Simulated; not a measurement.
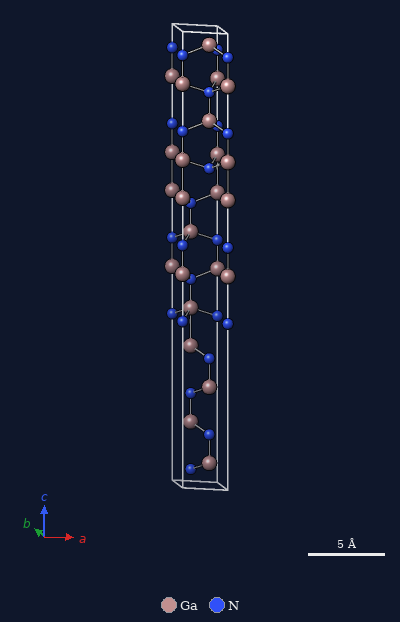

*The structure (ball-and-stick view of the cell 3 times as large as that of the calculation, set on its symmetry axes, seen slightly off an axis).*

Run report: GaN, single-point calculation

GaN (8 atoms in the cell), computed with DFT LDA, scalar-relativistic, plane waves, PAW, PAW set soft_1, no spin polarisation.

The structure derives from an entry of the Crystallography Open Database.

Log
```
Warning: [file] the record states the generating functional pbe (its physics header spells it `PBE`), which answers neither for hamiltonian.xc's functional nor for the lda family's — results may be inconsistent (PPs are generated against a specific XC)
Warning: [file] the record states the generating functional pbe (its physics header spells it `PBE`), which answers neither for hamiltonian.xc's functional nor for the lda family's — results may be inconsistent (PPs are generated against a specific XC)
Warning: crystal.symmetry: narrowed to the stabiliser of the k-point mesh — unitary ops 6 → 2; excluded 4 operations that carry a point of the 10×10×3 mesh (shift [0, 0, 0]) off the mesh (the run samples exactly the mesh kpoints.mp_grid names, as under crystal.symmetry.detect: false, and its converged state has the mesh's symmetry, not the crystal's; ε∞, the Born charges and the force constants of a linear response (`dielectric:` by the response, `phonons.method: dfpt`) are averaged over those of the crystal's operations that the state keeps within a tolerance, where `mesh_tensors`, `unaveraged_element` or `gamma_mean_max_change_ev_ang2` stands beside them; a row that `dielectric.field_direction` solves alone is averaged likewise, with nothing beside; a Γ-centred mesh of equal divisions is mapped onto itself by every operation and keeps the whole group, as does a half-shifted one under kpoints.further_shifts: images)
Engine: dft, aarch64-unknown-linux-gnu
Pseudopotentials: kind: paw
Pseudopotential: Ga, paw, valence charge 13, recommended cutoff 420 eV (normal), [file]
Pseudopotential: N, paw, valence charge 5, recommended cutoff 420 eV (normal), [file]
Functional definition: SPW92
  exchange = slater_x
  correlation = pw_c
Crystal: 8 atoms, lattice volume = 88.396 Å³
Basis set: ecut = 520 eV, 2367 PW (Γ)
Bands: 44, of which v1, the nominal top of the filled ones, is band 36 counted from 1 (35 counted from 0)
Symmetry: 2 space group operations
k-points: 86 of 300 (time reversal used)
Non-local potential: Ga, projectors of the file, l = 0: 2, l = 1: 2, l = 2: 3, l = 3: 1
Non-local potential: N, projectors of the file, l = 0: 2, l = 1: 2, l = 2: 1
PAW form: soft (Blöchl's): semilocal exchange-correlation on the pseudo side does not see the compensation charge
PAW frozen core: Ga, regenerated for the run's functional, and the local potential with it (the file was generated under x = pbe(κ = 0.804, μ = 0.2195149727645171), c = pbe(β = 0.06672455060314922))
PAW frozen core: N, regenerated for the run's functional, and the local potential with it (the file was generated under x = pbe(κ = 0.804, μ = 0.2195149727645171), c = pbe(β = 0.06672455060314922))
PAW one-centre angular grid: Ga, 590 points (default); XC on 64 Gauss nodes
PAW one-centre angular grid: N, 110 points (default); XC on 64 Gauss nodes
Initial density: superposition of atomic densities (chi_scale 0.1, normalization cell, long waves kept (reshape's long-wave potential 0.00 eV rms))
Initial wavefunctions: pseudopotential atomic-orbital guess
Functional: x = slater, c = lda
SCF iter   1: F=—  HF=-16329.437851 eV  |F-HF|=—  |Δ(HF+E_count)|=         —  Δρ=1.05e-1  dr2=8.48e0  ethr=3.10e-3  ⟨swp⟩=5.5  Hψ=12888  notcnv=0  defer=14
preconditioner: auto → Resta (q_TF=auto, 2.637 Å⁻¹)  ε∞=4.9  [insulator: Δε(μ)=2.327 eV  Ē_g=16.864 eV  σ=0.050 eV  W_gap=1.00  n_scr=32 (ndim 8)  ℏωp=33.5 eV  f_vac=0.000  D(μ)=0.00/eV (n_scr^D=0)  ε∞_Penn≈4.9]
SCF iter   2: F=—  HF=-16327.555995 eV  |F-HF|=—  |Δ(HF+E_count)|=    1.88e0  Δρ=5.02e-2  dr2=1.84e0  ethr=3.10e-3  ⟨swp⟩=2.1  Hψ=5999  notcnv=0  defer=300
SCF iter   3: F=—  HF=-16327.019484 eV  |F-HF|=—  |Δ(HF+E_count)|=   5.37e-1  Δρ=1.04e-2  dr2=7.38e-2  ethr=2.55e-3  ⟨swp⟩=2.0  Hψ=4906  notcnv=0  defer=300
SCF iter   4: F=—  HF=-16327.004867 eV  |F-HF|=—  |Δ(HF+E_count)|=   1.46e-2  Δρ=4.76e-3  dr2=1.16e-2  ethr=1.02e-4  ⟨swp⟩=2.0  Hψ=7900  notcnv=0  defer=300
SCF iter   5: F=—  HF=-16326.995394 eV  |F-HF|=—  |Δ(HF+E_count)|=   9.47e-3  Δρ=1.55e-3  dr2=1.98e-3  ethr=1.61e-5  ⟨swp⟩=2.0  Hψ=6939  notcnv=0  defer=214
automatic band count: iteration 5 solves 43 bands in place of 44: the levels show a gap, and the empty bands left out lie too high to hold charge; the band table lists the bands solved (type scf.n_extra_bands for more)
SCF iter   6: F=—  HF=-16326.995694 eV  |F-HF|=—  |Δ(HF+E_count)|=   2.99e-4  Δρ=2.16e-4  dr2=3.66e-5  ethr=2.75e-6  ⟨swp⟩=2.2  Hψ=6169  notcnv=0  defer=214
SCF iter   7: F=—  HF=-16326.995704 eV  |F-HF|=—  |Δ(HF+E_count)|=   1.02e-5  Δρ=9.10e-5  dr2=6.00e-6  ethr=5.08e-8  ⟨swp⟩=2.0  Hψ=6571  notcnv=0  defer=214
SCF iter   8: F=—  HF=-16326.995704 eV  |F-HF|=—  |Δ(HF+E_count)|=   1.26e-7  Δρ=5.44e-5  dr2=1.96e-6  ethr=8.33e-9  ⟨swp⟩=2.0  Hψ=6580  notcnv=0  defer=214
SCF iter   9: F=—  HF=-16326.995703 eV  |F-HF|=—  |Δ(HF+E_count)|=   9.52e-7  Δρ=1.62e-5  dr2=2.41e-7  ethr=2.72e-9  ⟨swp⟩=2.0  Hψ=6534  notcnv=0  defer=214
SCF iter  10: F=-16326.995703 eV  HF=-16326.995703 eV  |F-HF|=8.24e-9  |Δ(HF+E_count)|=   3.26e-8  Δρ=4.05e-6  dr2=1.68e-8  ethr=1.39e-10  ⟨swp⟩=10.3  Hψ=16040  notcnv=0
SCF 1 converged in 10 iterations: F = -16326.995703 eV  dr2 = 1.68e-8
  greatest PAW one-centre occupation: 0.996 electrons in one spin orbital (limit 2), on the Ga atom at site 2 (counted from 0), in its partial waves of l = 2
```

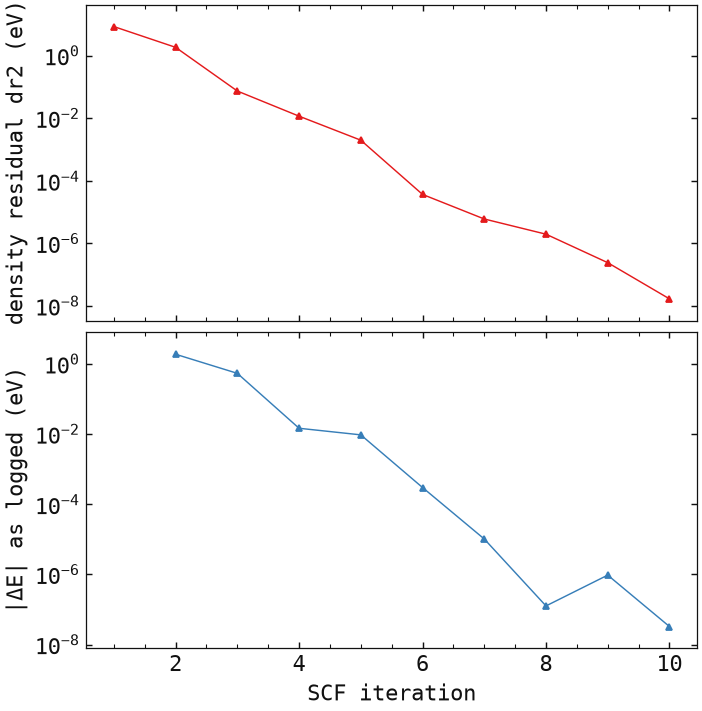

*Convergence of the self-consistent field: density residual dr2 and size of the energy change against the SCF iteration.*

The residual falls at every step.

```
SCF converged after 10 iterations
Free energy (F): -16326.995703 eV
Harris-Foulkes:  -16326.995703 eV  (|F-HF|=8.24e-9)
Internal energy: -16326.995703 eV  (E = F + TS)
E sigma→0 (E₀):  -16326.995703 eV
Fermi energy:    10.758092 eV
--- Per-component energies (eV) ---
  E_band       = -21.831852
  E_kinetic    = 964.170779
  E_local      = -5538.033110  (includes V_loc(G=0)·N_el)
  E_nonlocal   = -206.144709
  E_hartree    = 3521.379158
  E_xc         = -486.408499
  E_vxc        = -524.500642  (∫ρ·V_xc dr)
  E_paw        = -8157.442524  (= ΣΔE_a)
  E_vpaw       = -1760.084153  (= ΣTr[D̂ρ^β])
  E_aug_tail   = -0.000090  (compensation charges beyond the density's cutoff)
  E_ewald      = -6431.750808
  E_core_change = 7.234102  (= ΣΔE_core)
  E_smearing   = -0.000000  (= −TS)
  E_closure    = 0.000000  (closes the sum)
  Σ components = -16326.995703   (vs F -16326.995703, Δ=0.00e0)
--- Forces (eV/Å), atoms counted from 1 ---
  atom   1  Ga     0.00000000     0.00001424     0.72663285
  atom   2  Ga    -0.00000000     0.00001239    -0.24822454
  atom   3  Ga    -0.00000000    -0.00000273    -0.32010963
  atom   4  Ga    -0.00000000     0.00000244    -0.27639697
  atom   5  N      0.00000000     0.00000628     0.25009011
  atom   6  N      0.00000000    -0.00001098     0.30724758
  atom   7  N     -0.00000000    -0.00001194    -0.64138472
  atom   8  N      0.00000000    -0.00000967     0.20217735
  max |Σ_I F_I| component: 3.20e-5 eV/Å
--- Stress (GPa, compression-positive) ---
       -3.451243      -0.000000       0.000000
       -0.000000      -3.451188      -0.000345
        0.000000      -0.000345       2.477913
  P = ⅓ Tr σ = -1.4748 GPa (-14.748 kbar)
--- Band table (eV; the first three rows and the last of 86) ---
  k-point 0: bands = ["-6.3505", "-5.8290", "-5.5783", "-5.0512", "-4.2741", "-4.2741", "-4.2159", "-4.0816", "-4.0816", "-3.8847", "-3.8847", "-3.6793", "-3.6793", "-3.6196", "-3.6196", "-3.5980", "-3.5980", "-3.5782", "-3.4429", "-3.3900", "-3.3900", "-3.3300", "-3.3300", "-2.1424", "2.6497", "5.7469", "6.2637", "8.7617", "8.7617", "9.1020", "9.1020", "9.4864", "9.4864", "9.8566", "9.8566", "10.0024", "11.5138", "13.8453", "14.1467", "14.2886", "17.6063", "18.5944", "18.8193"]
  k-point 1: bands = ["-6.2995", "-5.9536", "-5.5170", "-5.0468", "-4.2740", "-4.2740", "-4.2248", "-4.0815", "-4.0815", "-3.8848", "-3.8848", "-3.7162", "-3.6804", "-3.6804", "-3.6184", "-3.6184", "-3.5979", "-3.5979", "-3.3906", "-3.3906", "-3.3297", "-3.3297", "-3.0783", "-2.4165", "3.1370", "4.4862", "7.5817", "8.7484", "8.7484", "9.1366", "9.1366", "9.1543", "9.4601", "9.4601", "9.8613", "9.8614", "12.1841", "13.3610", "14.2222", "14.3418", "17.6699", "18.6896", "19.0676"]
  k-point 2: bands = ["-6.2479", "-5.7743", "-5.5150", "-5.0199", "-4.3042", "-4.2610", "-4.1518", "-4.0798", "-4.0766", "-3.8663", "-3.8658", "-3.6747", "-3.6613", "-3.6454", "-3.6109", "-3.6038", "-3.5939", "-3.5156", "-3.4435", "-3.3909", "-3.3357", "-3.3291", "-3.2872", "-2.0732", "2.8214", "5.5880", "6.3829", "8.0724", "8.4329", "8.5456", "8.8408", "8.9223", "9.0817", "9.3398", "9.7506", "9.9384", "12.3122", "14.1699", "14.7151", "14.8279", "17.3103", "18.1785", "18.4312"]
  k-point 85: bands = ["-5.6144", "-5.3487", "-5.1479", "-4.7719", "-4.2745", "-4.2150", "-4.1577", "-3.9410", "-3.8432", "-3.7604", "-3.7405", "-3.6185", "-3.5508", "-3.5450", "-3.5360", "-3.4590", "-3.4368", "-3.4190", "-3.3261", "-3.2854", "-2.2994", "-2.0190", "-1.7349", "-1.4461", "2.4434", "3.0349", "3.5336", "3.9933", "5.8882", "7.0104", "7.2176", "7.4030", "7.7507", "8.2364", "8.6875", "9.0603", "12.1757", "14.3560", "14.8378", "15.2848", "16.5961", "16.8613", "17.7064"]
```

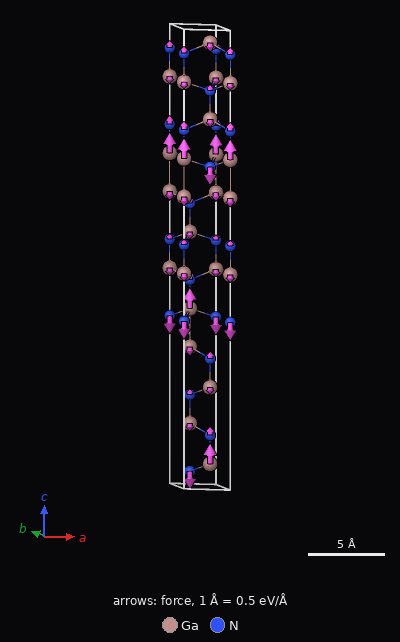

*Forces on the atoms as pink arrows (ball-and-stick view of the cell 3 times as large as that of the calculation, set on its symmetry axes, seen slightly off an axis).*

The largest act on Ga1 (0.73 eV/Å); N7 (0.64 eV/Å); Ga3 (0.32 eV/Å); N6 (0.31 eV/Å), among others. Atoms are counted from 1 in the order of the input and aren't labelled in the picture. The geometry is not a stationary point of this energy.

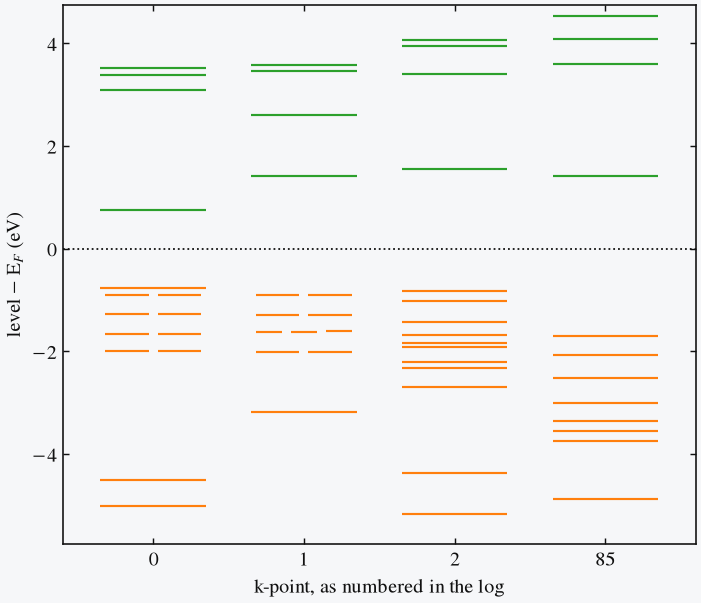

*Kohn–Sham levels near the Fermi level (dotted) at the few k-points that the log prints; levels within 0.02 eV of each other stand side by side.*

Among these points the highest filled and lowest empty levels are 1.51 eV apart, which is the gap on the mesh.

This output came from the following input.

Input file
```yaml
crystal:
  lattice:
    - [-1.5757883556, -2.729345494, 0.0]
    - [1.5757883557, -2.7293454939, 0.0]
    - [1.0e-10, -3.6391273253, 10.2764963267]
  atoms:
    - { symbol: Ga, position: [0.5627337506, 0.5627337506, 0.1558993741] }
    - { symbol: Ga, position: [0.2294004173, 0.2294004173, 0.6558993741] }
    - { symbol: Ga, position: [-0.2705995827, -0.2705995827, 0.9058993741] }
    - { symbol: Ga, position: [0.0627337506, 0.0627337506, 0.4058993741] }
    - { symbol: "N", position: [0.1039329161, 0.1039329161, 0.8441006259] }
    - { symbol: "N", position: [0.4372662494, 0.4372662494, 0.3441006259] }
    - { symbol: "N", position: [0.2705995827, 0.2705995827, 0.0941006259] }
    - { symbol: "N", position: [-0.0627337506, -0.0627337506, 0.5941006259] }
basis:
  ecutwfc: 520.0
kpoints:
  mp_grid: { grid: [10, 10, 3] }
hamiltonian:
  xc: lda
  pseudopotentials: { kind: paw, paw: { folder: soft_1 } }
scf:
  occupations: { method: gaussian, width: 0.05 }
output:
  forces: true
  stress: true
  eigenvalues: true
```

Launch command:
```bash
dft run input.yaml --threads 2 --pin off --max-ram 4096MiB --backend cpu --events-out ev --progress --plain --runs-dir out
```

Results in brief

```csv
quantity,value
outcome,converged
space group (tolerance 0.01 Å),R3m (160)
electrons treated,72
free energy,−16326.9957 eV
Fermi energy,10.758 eV
gap on the k-point mesh,1.51 eV
pressure,−1.47 GPa
largest force (length of the vector),0.727 eV/Å
hardware,"2 threads of Arm Neoverse N1, 98 GiB of memory available, shared host"
wall time,49 s (CPU time 94 s)
peak memory,0.55 GiB
```

Remarks

The program warns: the PAW datasets were made with another functional; the k-point mesh lowers the symmetry that the run can use.
